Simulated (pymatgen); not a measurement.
# X-ray and neutron powder patterns of TiS₂

TiS₂ (space group Pnnm, No. 58), with a = 5.436 Å, b = 6.131 Å and c = 3.411 Å (computed by DFT). Both patterns were computed from this one structure by kinematic theory, for Cu Kα₁ radiation (1.5406 Å) and neutrons of 1.5402 Å (nuclear scattering alone). The axis d doesn’t depend on the wavelength, so lines of the same planes stand at the same place.

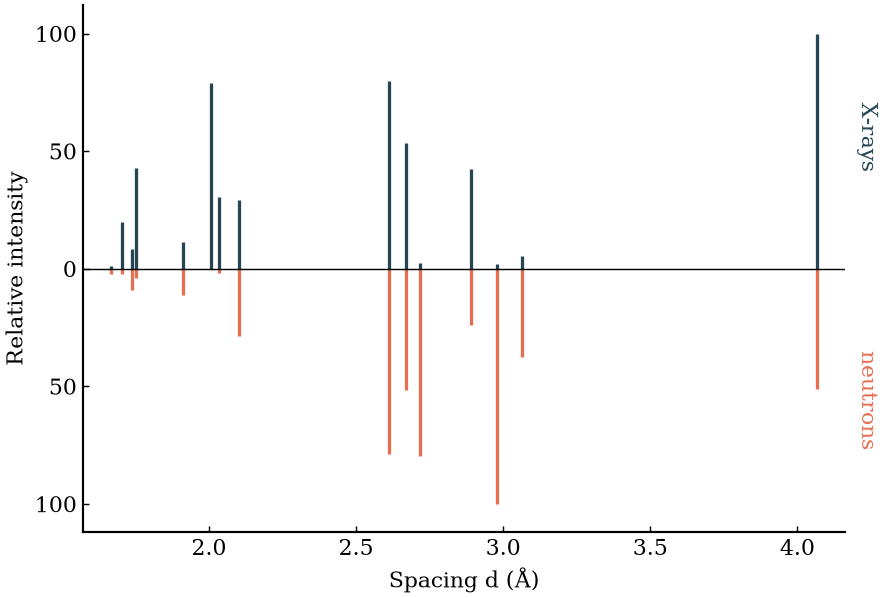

In the range that both cover, (110) (d = 4.067 Å) is the strongest line with X-rays and (011) (d = 2.981 Å) with neutrons. (011) goes from 2 % with X-rays to 100 % with neutrons. (110) goes from 100 % with X-rays to 51 % with neutrons. X-rays scatter from electrons, so Ti with 22 of them outweighs S with 16, and the atoms' scattering falls off towards small d. Neutrons scatter from nuclei, without such a fall-off, and with scattering lengths that have nothing to do with the number of electrons: −3.4 fm for Ti and 2.8 fm for S. The negative sign of Ti means a phase opposite to that of the other nuclei. The X-ray pattern was computed with a B factor of 0.4 Å², the neutron pattern with the atoms at rest. Both patterns are scaled to their strongest line in the range shown; lines under about 0.5 % are missing. TiS₂ normally takes another structure (P3̄m1).

What the underlying runs cost (pymatgen, TiS2), all on 1 thread of Arm Neoverse V2, shared host:

| run | wall time |
| --- | --- |
| X-ray powder pattern | 1.3 s |
| neutron powder pattern | 1.2 s |
